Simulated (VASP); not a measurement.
**Mg3Sb2 with LDA: from relaxation to properties**

How well does LDA reproduce what experiment finds for Mg3Sb2? The cell is relaxed first, and properties follow on it. The steps: full relaxation (LDA), second relaxation, single point with fields (LDA), bands along the symmetry lines (LDA), density of states (LDA), zone-centre phonons (LDA), volume scan with LDA and fit for LDA. The start is a cell from a database of measured crystal structures.

Main program and level: VASP 6.6.1; LDA; plane waves and PAW (Mg, Sb).

Experimental background.

“Chemical bonding origin of the unexpected isotropic physical properties in thermoelectric Mg3Sb2 and related materials” (2018, pmc:6226478) reports for Mg3Sb2, trigonal CaAl2Si2-type, by synchrotron powder XRD, Rietveld refinement (crushed Bridgman-grown crystals in quartz capillary under Ar, 299 K): lattice constant a 4.56187 ± 3e-05 Å; lattice constant c 7.22944 ± 6e-05 Å.

The database entry behind the starting cell differs from later determinations by our own check (about 0.5 % long), so it need not match the best structure at ambient conditions.

**1. The starting structure**

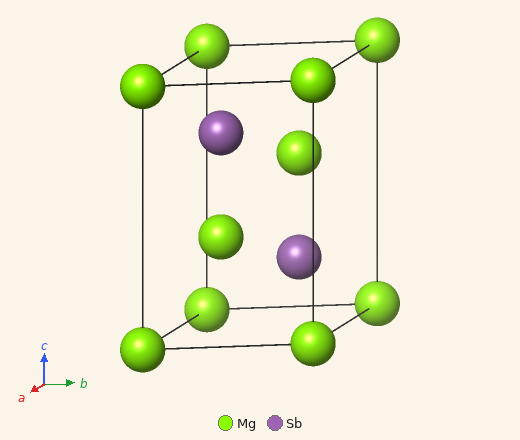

The starting structure, seen slightly off an axis (magnesium green, antimony purple). Some periodic images of atoms are drawn too.

Structure file:

```
Mg Sb
1.0
     4.58200    0.00000    0.00000
    -2.29100    3.96813    0.00000
     0.00000    0.00000    7.24400
Mg Sb
3 2
Direct
  0.33333 0.66667 0.63000
  0.66667 0.33333 0.37000
  0.00000 0.00000 0.00000
  0.33333 0.66667 0.23500
  0.66667 0.33333 0.76500
```

**2. Full relaxation (LDA)**

The start need not lie at this functional's minimum. ISIF = 3 frees volume, shape and positions, and EDIFFG sets the threshold on forces and stress at which the search stops. LDA, the lowest rung, knows the local density alone.

The input, INCAR:

```
SYSTEM = Mg3Sb2
PREC = Accurate
ENCUT = 400
EDIFF = 1E-06
NELM = 100
ISMEAR = 1
SIGMA = 0.2
LREAL = .FALSE.
ALGO = Normal
GGA = CA
NBANDS = 14
LORBIT = 11
LWAVE = .FALSE.
LCHARG = .FALSE.
KPAR = 4
IBRION = 2
NSW = 60
ISIF = 3
EDIFFG = -0.01
```

The input, POSCAR:

```
Mg3Sb2
1.0
    4.5820000000      0.0000000000      0.0000000000
   -2.2910000000      3.9681284001      0.0000000000
    0.0000000000      0.0000000000      7.2440000000
Mg Sb
3 2
Direct
    0.3333333333      0.6666666667      0.6300000000
    0.6666666667      0.3333333333      0.3700000000
    0.0000000000      0.0000000000      0.0000000000
    0.3333333333      0.6666666667      0.2350000000
    0.6666666667      0.3333333333      0.7650000000
```

The input, KPOINTS:

```
Automatic mesh
0
Gamma
6 6 3
0 0 0
```

The projector-augmented-wave data sets are Mg and Sb (LDA family, release 64).

On the command line:

```
$ mpirun -np 4 vasp_std
```

The log of the run:

```text
[banner, memory and clock lines left out]
running    4 mpi-ranks, on    1 nodes
 distrk:  each k-point on    1 cores,    4 groups
 distr:  one band on    1 cores,    1 groups

 POSCAR found type information on POSCAR MgSb
 POSCAR found :  2 types and       5 ions
 LDA part: xc-table for (Slater(with rela. corr.)+CA(PZ))
 , standard interpolation
 POSCAR, INCAR and KPOINTS ok, starting setup
 FFT: planning ... GRIDC
 FFT: planning ... GRID_SOFT
 FFT: planning ... GRID
 WAVECAR not read
 entering main loop
       N       E                     dE             d eps       ncg     rms          rms(c)
DAV:   1     0.382256078676E+02    0.38226E+02   -0.44577E+03   476   0.700E+02
DAV:   2    -0.140983326822E+02   -0.52324E+02   -0.47844E+02   582   0.114E+02
DAV:   3    -0.176782178141E+02   -0.35799E+01   -0.33893E+01   672   0.306E+01
DAV:   4    -0.177434088575E+02   -0.65191E-01   -0.65139E-01   572   0.438E+00
DAV:   5    -0.177443076643E+02   -0.89881E-03   -0.89876E-03   650   0.662E-01    0.462E+00
DAV:   6    -0.171239391000E+02    0.62037E+00   -0.74131E-01   560   0.360E+00    0.269E+00
DAV:   7    -0.169903053028E+02    0.13363E+00   -0.45794E-01   602   0.288E+00    0.103E+00
DAV:   8    -0.169847006969E+02    0.56046E-02   -0.31078E-02   518   0.936E-01    0.130E-01
DAV:   9    -0.169843250241E+02    0.37567E-03   -0.12786E-03   620   0.203E-01    0.456E-02
DAV:  10    -0.169843460689E+02   -0.21045E-04   -0.12366E-04   578   0.572E-02    0.229E-02
DAV:  11    -0.169843366551E+02    0.94138E-05   -0.50922E-05   602   0.306E-02    0.446E-03
DAV:  12    -0.169843362542E+02    0.40087E-06   -0.24322E-06   572   0.914E-03
   1 F= -.16984336E+02 E0= -.16985190E+02  d E =-.169843E+02
 curvature:   0.00 expect dE= 0.000E+00 dE for cont linesearch  0.000E+00
 trial: gam= 0.00000 g(F)=  0.148E-01 g(S)=  0.815E-01 ort = 0.000E+00 (trialstep = 0.100E+01)
 search vector abs. value=  0.964E-01
 bond charge predicted
       N       E                     dE             d eps       ncg     rms          rms(c)
DAV:   1    -0.171042541125E+02   -0.11992E+00   -0.13803E+00   584   0.575E+00    0.931E-01
DAV:   2    -0.170535239092E+02    0.50730E-01   -0.89400E-02   530   0.161E+00    0.579E-01
DAV:   3    -0.170405015340E+02    0.13022E-01   -0.43985E-02   566   0.877E-01    0.129E-01
DAV:   4    -0.170400477764E+02    0.45376E-03   -0.12607E-03   548   0.225E-01    0.142E-01
DAV:   5    -0.170397185052E+02    0.32927E-03   -0.19188E-04   620   0.754E-02    0.172E-02
DAV:   6    -0.170397043922E+02    0.14113E-04   -0.57537E-05   554   0.360E-02    0.558E-03
DAV:   7    -0.170397044539E+02   -0.61726E-07   -0.20551E-06   502   0.924E-03
   2 F= -.17039704E+02 E0= -.17040610E+02  d E =-.553682E-01
[...]
3 F= -.17040496E+02 E0= -.17041418E+02  d E =-.561598E-01
[...]
4 F= -.17053769E+02 E0= -.17054614E+02  d E =-.132726E-01
[...]
5 F= -.17060292E+02 E0= -.17061063E+02  d E =-.197963E-01
[...]
6 F= -.17060316E+02 E0= -.17061083E+02  d E =-.198196E-01
[...]
7 F= -.17062028E+02 E0= -.17062696E+02  d E =-.171207E-02
 trial-energy change:   -0.001712  1 .order   -0.001704   -0.002672   -0.000737
 step:   1.7913(harm=  1.8076)  dis= 0.00493  next Energy=   -17.062164 (dE=-0.185E-02)
 bond charge predicted
       N       E                     dE             d eps       ncg     rms          rms(c)
DAV:   1    -0.170623060237E+02   -0.27830E-03   -0.63870E-03   572   0.409E-01    0.406E-02
DAV:   2    -0.170622189752E+02    0.87049E-04   -0.22301E-04   554   0.929E-02    0.235E-02
DAV:   3    -0.170621712531E+02    0.47722E-04   -0.11007E-04   596   0.504E-02    0.308E-03
DAV:   4    -0.170621717561E+02   -0.50301E-06   -0.72946E-06   542   0.157E-02
   8 F= -.17062172E+02 E0= -.17062802E+02  d E =-.185616E-02
 curvature:  -0.99 expect dE=-0.329E-04 dE for cont linesearch -0.401E-06
 trial: gam=-0.00002 g(F)=  0.691E-06 g(S)=  0.326E-04 ort = 0.301E-04 (trialstep = 0.141E+01)
 search vector abs. value=  0.333E-04
 reached required accuracy - stopping structural energy minimisation
```

Run time: 28 s. Hardware: 4 MPI ranks of Intel Xeon Platinum 8259CL at 2.50GHz (Skylake/Cascade Lake), shared host; peak memory 0.71 GiB; 1.8 min of CPU time.

Lines that name or quote the potential files are left out of all logs, and their timing lines are given in words.

From OUTCAR (step 2):

```text
ion  position               nearest neighbor table
   1  0.333  0.667  0.630-   5 2.82   5 2.82   5 2.82   4 2.86   2 3.25   2 3.25   2 3.25
   2  0.667  0.333  0.370-   4 2.82   4 2.82   4 2.82   5 2.86   1 3.25   1 3.25   1 3.25
   3  0.000  0.000  0.000-   4 3.15   5 3.15   4 3.15   5 3.15   5 3.15   4 3.15
   4  0.333  0.667  0.235-   2 2.82   2 2.82   2 2.82   1 2.86   3 3.15   3 3.15   3 3.15
   5  0.667  0.333  0.765-   1 2.82   1 2.82   1 2.82   2 2.86   3 3.15   3 3.15   3 3.15

  LATTYP: Found a hexagonal cell.
 ALAT       =     4.5820000000
 C/A-ratio  =     1.5809690092

 Subroutine GETGRP returns: Found 12 space group operations
 (whereof 12 operations were pure point group operations)

The static configuration has the point symmetry D_3d.

 Found     17 irreducible k-points:

   k-points           NKPTS =     17   k-points in BZ     NKDIM =     17   number of bands    NBANDS=     14

   dimension x,y,z NGX =    30 NGY =   30 NGZ =   48
   dimension x,y,z NGXF=    60 NGYF=   60 NGZF=   96

   ENCUT  =  400.0 eV  29.40 Ry    5.42 a.u.   7.47  7.47 11.81*2*pi/ulx,y,z

   NELECT =      16.0000    total number of electrons

 k-points in reciprocal lattice and weights: Automatic mesh
   0.00000000  0.00000000  0.00000000       0.009
   0.16666667  0.00000000  0.00000000       0.056
   0.33333333  0.00000000  0.00000000       0.056
   0.50000000 -0.00000000  0.00000000       0.028
   0.16666667  0.16666667  0.00000000       0.056
   0.33333333  0.16666667  0.00000000       0.111
   0.33333333  0.33333333  0.00000000       0.019
   0.00000000  0.00000000  0.33333333       0.019
   0.16666667  0.00000000  0.33333333       0.056
[...]
-0.16666667  0.50000000  0.33333333       0.111
   0.33333333  0.33333333  0.33333333       0.037

 average (electrostatic) potential at core
       1 -37.3570       2 -37.3570       3 -37.9814       4 -88.0246       5 -88.0246

 E-fermi :   4.8110

 k-point     1 :       0.0000    0.0000    0.0000
  band No.  band energies     occupation
    ...
      4       3.5924      2.00000
      5       3.5924      2.00000
      6       4.3326      2.00370
      7       4.3326      2.00370
      8       4.7633      1.39070
      9       5.9827     -0.00000
     10       5.9904     -0.00000
     11       7.8016     -0.00000
     12       7.8016     -0.00000
     13       8.5875     -0.00000
    ...

 k-point     2 :       0.1667    0.0000    0.0000
  band No.  band energies     occupation
    ...
      4       2.1364      2.00000
      5       3.0112      2.00000
      6       3.1165      2.00000
      7       4.2874      2.00135
      8       4.4606      2.03268
      9       6.3836     -0.00000
     10       7.0610     -0.00000
     11       7.7088     -0.00000
     12       8.1185     -0.00000
     13       8.1479     -0.00000
    ...

 k-point     3 :       0.3333    0.0000    0.0000
  band No.  band energies     occupation
    ...
      4       0.6515      2.00000
      5       1.4915      2.00000
      6       2.5401      2.00000
      7       3.4140      2.00000
      8       3.9743      2.00000
      9       5.4023     -0.00024
     10       6.9076     -0.00000
     11       7.1619     -0.00000
     12       7.7414     -0.00000
     13       9.0210      0.00000
    ...

  Total       -0.0317491     -0.0317491     -0.0369569      0.0000000      0.0000000      0.0000000
  in kB       -0.4076779     -0.4076779     -0.4745489      0.0000000      0.0000000      0.0000000
  external PRESSURE =      -0.4299682 kB  Pullay stress =       0.0000000 kB

  energy-cutoff  :      400.00
  volume of cell :      124.77
      direct lattice vectors                 reciprocal lattice vectors
     4.499331501 -0.000000000  0.000000000     0.222255239  0.128319122  0.000000000
    -2.249665750  3.896535380  0.000000000     0.000000000  0.256638245  0.000000000
    -0.000000000 -0.000000000  7.117022902    -0.000000000 -0.000000000  0.140508189

 POSITION                                       TOTAL-FORCE (eV/Angst)
 -----------------------------------------------------------------------------------
     -0.00000      2.59769      4.49989         0.000000      0.000000     -0.002676
      2.24967      1.29885      2.61713        -0.000000     -0.000000      0.002676
      0.00000      0.00000      0.00000         0.000000      0.000000      0.000000
     -0.00000      2.59769      1.59678         0.000000      0.000000     -0.000015
      2.24967      1.29885      5.52025        -0.000000     -0.000000      0.000015
 -----------------------------------------------------------------------------------
    total drift:                                0.000000     -0.000000      0.000000

  FREE ENERGIE OF THE ION-ELECTRON SYSTEM (eV)
  ---------------------------------------------------
  free  energy   TOTEN  =       -17.0621717561 eV

  energy  without entropy=      -17.0640630368  energy(sigma->0) =      -17.06280218

 reached required accuracy - stopping structural energy minimisation

 total charge
# of ion       s       p       d       tot
------------------------------------------
    1        0.192   0.147   0.026   0.365
    2        0.192   0.147   0.026   0.365
    3        0.158   0.111   0.022   0.291
    4        1.128   1.455   0.014   2.597
    5        1.128   1.455   0.014   2.597
--------------------------------------------------
tot          2.798   3.316   0.101   6.215

[... 3 further parts left out ...]
```

CONTCAR:

```
Mg3Sb2
   1.00000000000000
     4.4993315009953907   -0.0000000000000000    0.0000000000000000
    -2.2496657504976953    3.8965353798715010    0.0000000000000000
    -0.0000000000000000   -0.0000000000000000    7.1170229015286308
  Mg              Sb
     3     2
Direct
     0.3333333332999970    0.6666666667000030    0.6322715898921455
     0.6666666667000030    0.3333333332999970    0.3677284101078545
     0.0000000000000000    0.0000000000000000    0.0000000000000000
     0.3333333332999970    0.6666666667000030    0.2243603282361440
     0.6666666667000030    0.3333333332999970    0.7756396717638561
```

The gap is read on the k-mesh alone, so it is an upper bound where the band edges lie off the mesh. The gap is under twice the smearing width, so the edge states are partly filled and the run can't tell a small gap from a semimetal. Methfessel-Paxton smearing is not meant for a cell with a gap. The run keeps the 12 symmetry operations of its start, so it cannot find a distortion of lower symmetry.

Relaxation path:

| step | energy less that of the first step (eV) | largest force (eV/Å) | pressure (GPa) | volume (Å³) |
| --- | --- | --- | --- | --- |
| 1 | 0.0000 | 0.3615 | -2.00 | 131.71 |
| 2 | -0.0554 | 0.3747 | 0.06 | 125.54 |
| 3 | -0.0562 | 0.3766 | 0.37 | 124.73 |
| 4 | -0.0694 | 0.2194 | 0.20 | 124.76 |
| 5 | -0.0760 | 0.0361 | 0.01 | 124.80 |
| 6 | -0.0760 | 0.0390 | -0.01 | 124.81 |
| 7 | -0.0777 | 0.0126 | -0.03 | 124.78 |
| 8 | -0.0778 | 0.0027 | -0.04 | 124.77 |

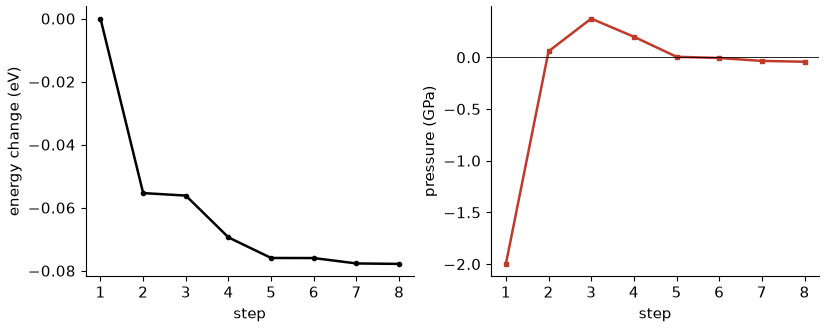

Energy and pressure along the relaxation.

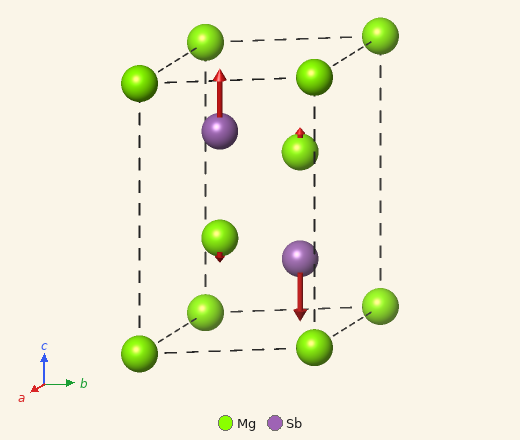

Displacements in the relaxation, exaggerated, measured against the changing cell; the longest in the cell stands for 0.08 Å. Some periodic images of atoms are drawn too.

| conventional cell, symmetrised | before | after | change |
| --- | --- | --- | --- |
| a (Å) | 4.582 | 4.499 | -1.8 % |
| b (Å) | 4.582 | 4.499 | -1.8 % |
| c (Å) | 7.244 | 7.117 | -1.8 % |
| volume (Å³/atom) | 26.34 | 24.95 | -5.3 % |

The atoms that moved most (Å, as changes of fractional coordinates times the final cell):

| atom | dx | dy | dz | length |
| --- | --- | --- | --- | --- |
| Sb4 | 0.000 | 0.000 | -0.076 | 0.076 |
| Sb5 | 0.000 | 0.000 | 0.076 | 0.076 |
| Mg2 | 0.000 | 0.000 | -0.016 | 0.016 |
| Mg1 | 0.000 | 0.000 | 0.016 | 0.016 |

The relaxed structure:

```xyz
5
Lattice="4.4993 0.0000 0.0000 -2.2497 3.8965 0.0000 0.0000 0.0000 7.1170" Properties=species:S:1:pos:R:3 pbc="T T T"
Mg    0.0000    2.5977    4.4999
Mg    2.2497    1.2988    2.6171
Mg    0.0000    0.0000    0.0000
Sb    0.0000    2.5977    1.5968
Sb    2.2497    1.2988    5.5202
```

A gap read on the k-mesh alone can miss the band edges.

Numbers from this step:

| Property | Result |
| --- | --- |
| electrons | 16 |
| bands | 14 |
| irreducible k-points | 17 |
| symmetry operations | 12 |
| free energy (TOTEN) | -17.06 eV |
| energy at zero smearing | -17.06 eV |
| Fermi energy | 4.811 eV |
| pressure | -0.04300 GPa |
| metallic | no |
| valence top at k | 0, 0, 0 |
| conduction bottom at k | 0.3333, 0.3333, 0 |
| least direct gap at k | 0, 0, 0 |
| SCF cycles over all ionic steps | 48 |
| gap on the k-mesh | 0.1475 eV |
| least direct gap on the k-mesh | 1.219 eV |

It ends with a largest force of 0.003 eV/Å and a pressure of -0.04 GPa. The volume lies -5.3 % from that of the database's start, which holds the thermal and zero-point expansion of its experiment. LDA is known to overbind.

(Part 1 of 6 ends here.)

[Lines on the potential files, build, host, timing and source positions are cut from VASP's logs without a mark.]

[Logs are printed without paths, hosts, clocks, repeated set-up lines and the standing remarks that a program may print on its own settings, such as how far it seeks lower states.]

[Hosts, paths, dates, database ids (printed as entryN), source tags and the programs' standing remarks are cut or masked in the printed files.]

[A measured line is paired with the nearest computed mode of its activity, which favours agreement.]

[In band tables of VASP the shares of atoms and orbitals are scaled to a sum of 1 inside the atoms' spheres.]
